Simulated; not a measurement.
Single-point calculation, with input and output: C3H9As

The run: single-point calculation of C3H9As. Method and program: RKS PBE0-DH/cc-pVTZ.

The geometry comes from this level: PBE0-D4/def2-TZVP. Figures and captions count atoms from 1; the log counts them from 0 in places.

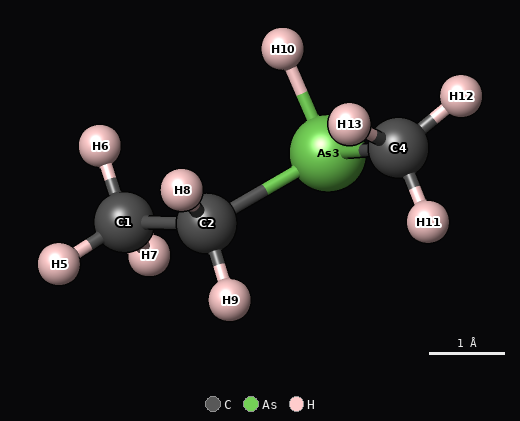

The input geometry (ball-and-stick view, seen at a tilt; atoms are numbered from 1 in the order of the input). Bond lengths as drawn: As–C 1.97 to 1.98 Å, As–H 1.53 Å, C–C 1.52 Å and C–H 1.09 Å.

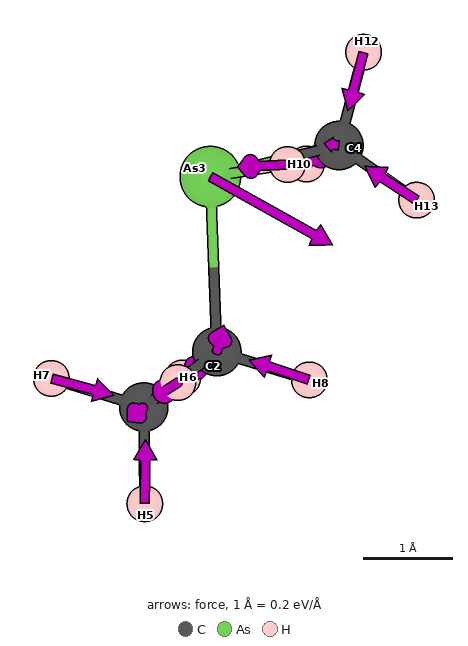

Forces on the atoms as pink arrows (ball-and-stick view, seen at an oblique angle; atoms are numbered from 1 in the order of the input). The largest act on As3 (0.32 eV/Å); H10 (0.18 eV/Å); H5, H6, H7, H8 (0.15 eV/Å); H9, H11, H12, H13 (0.14 eV/Å). The geometry is not a stationary point of this energy.

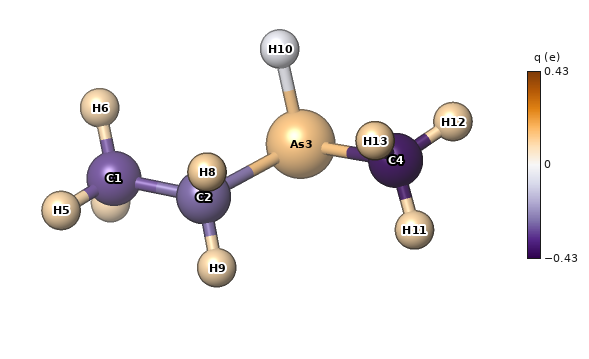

Mulliken charges, as the colour of each atom (ball-and-stick view, seen at a tilt; atoms are numbered from 1 in the order of the input; Mulliken charges depend strongly on the basis). By element: C −0.41 to −0.28, As +0.17 and H −0.04 to +0.12 e.

The input that produced these results follows, with the program's output.

**The input**
```yaml
crystal:
  periodic: [false, false, false]
  atoms:
    - {symbol: C, position_ang: [-0.449952, 2.028290, -0.287537]}
    - {symbol: C, position_ang: [-0.594812, 0.518897, -0.217232]}
    - {symbol: As, position_ang: [1.153220, -0.397771, -0.316146]}
    - {symbol: C, position_ang: [0.541373, -2.196916, 0.196206]}
    - {symbol: H, position_ang: [-1.425839, 2.521462, -0.278141]}
    - {symbol: H, position_ang: [0.120884, 2.413102, 0.561651]}
    - {symbol: H, position_ang: [0.068185, 2.337834, -1.198818]}
    - {symbol: H, position_ang: [-1.107707, 0.210414, 0.696415]}
    - {symbol: H, position_ang: [-1.180938, 0.147032, -1.062390]}
    - {symbol: H, position_ang: [1.597005, 0.010933, 1.087641]}
    - {symbol: H, position_ang: [0.015392, -2.639017, -0.651058]}
    - {symbol: H, position_ang: [1.407119, -2.819148, 0.424584]}
    - {symbol: H, position_ang: [-0.123431, -2.169812, 1.059524]}
basis:
  gaussian: {orbitals: cc-pVTZ}
hamiltonian: {xc: {name: PBE0-DH}}
output: {forces: true}
```

Launched with:
```bash
dft run in.yaml --threads 4 --pin off --events-out ev --progress --plain --max-ram 10444MiB
```

**Log**
```
Functional definition: PBE0-DH
  name "PBE0-DH"
  cite "Brémond & Adamo, J. Chem. Phys. 135, 024106 (2011) doi:10.1063/1.3604569"
  cite "Perdew, Burke & Ernzerhof, Phys. Rev. Lett. 77, 3865 (1996) doi:10.1103/PhysRevLett.77.3865"
  parameter a = 1/2
  parameter c = 1/8
  exchange = (1 - a)*pbe_x + a*exact_x
  correlation = (1 - c)*pbe_c + c*(mp2_os + mp2_ss)
1471 factors; integrals over basis functions are off by at most 9.8e-4 eV
mean field evaluation 1: about -64078.1685 eV, gradient 5.2e1 eV
mean field evaluation 2: about -64078.2522 eV, gradient 5.2e1 eV
mean field evaluation 4: about -64084.3969 eV, gradient 3.7e0 eV
mean field evaluation 8: about -64084.4346 eV, gradient 3.0e-1 eV
mean field evaluation 16: about -64084.4348 eV, gradient 1.1e-4 eV
mean field -64084.43482642 eV, -2355.0595418810 hartree, gradient 6.9e-6 eV, S^2 0.000000; 0 other end points of the search recorded, 0 dependent functions left out
12 core orbitals not correlated: weight in the atoms' cores, before any rotation towards them, 1.000 or more for the frozen orbitals, at most 0.000 for the correlated occupied ones
reference -64084.43484680 eV, -2355.0595426300 hartree; 18, 18 occupied and 229, 229 virtual orbitals, 1471 factors
second order -25.32808820 eV of doubles, -0.00000000 eV of singles
the calculation of the forces begins
Total energy: -64087.60085783 eV, -2355.1758913891 hartree
Atom 0 at    -0.449952     2.028290    -0.287537 Å, force     0.003678     0.074225    -0.002116 eV/Å
Atom 1 at    -0.594812     0.518897    -0.217232 Å, force     0.023305    -0.081991    -0.020977 eV/Å
Atom 2 at     1.153220    -0.397771    -0.316146 Å, force    -0.188755    -0.032180     0.257286 eV/Å
Atom 3 at     0.541373    -2.196916     0.196206 Å, force     0.014833     0.017655    -0.027960 eV/Å
Atom 4 at    -1.425839     2.521462    -0.278141 Å, force     0.129552    -0.070532    -0.000505 eV/Å
Atom 5 at     0.120884     2.413102     0.561651 Å, force    -0.073753    -0.059356    -0.113046 eV/Å
Atom 6 at     0.068185     2.337834    -1.198818 Å, force    -0.068888    -0.048931     0.122084 eV/Å
Atom 7 at    -1.107707     0.210414     0.696415 Å, force     0.073382     0.043384    -0.118220 eV/Å
Atom 8 at    -1.180938     0.147032    -1.062390 Å, force     0.075795     0.055350     0.107606 eV/Å
Atom 9 at     1.597005     0.010933     1.087641 Å, force    -0.036101    -0.040080    -0.170260 eV/Å
Atom 10 at     0.015392    -2.639017    -0.651058 Å, force     0.067951     0.056450     0.108328 eV/Å
Atom 11 at     1.407119    -2.819148     0.424584 Å, force    -0.110341     0.080409    -0.029464 eV/Å
Atom 12 at    -0.123431    -2.169812     1.059524 Å, force     0.089341     0.005599    -0.112755 eV/Å
Dipole moment:    -0.224194    -0.053303     0.099020 e Å
```

**Key numbers**

| quantity | value |
| --- | --- |
| outcome | converged |
| total energy | −64087.6009 eV |
| mean-field energy | −64084.4348 eV |
| SCF solution under orbital rotations | stable |
| largest force (length of the vector) | 0.321 eV/Å |
| dipole moment | 1.20 D |
| hardware | 4 threads of Intel Xeon @ 2.80GHz, 23 GiB of memory available, shared host |
| wall time | 15 s (CPU time 54 s) |
| peak memory | 0.88 GiB |
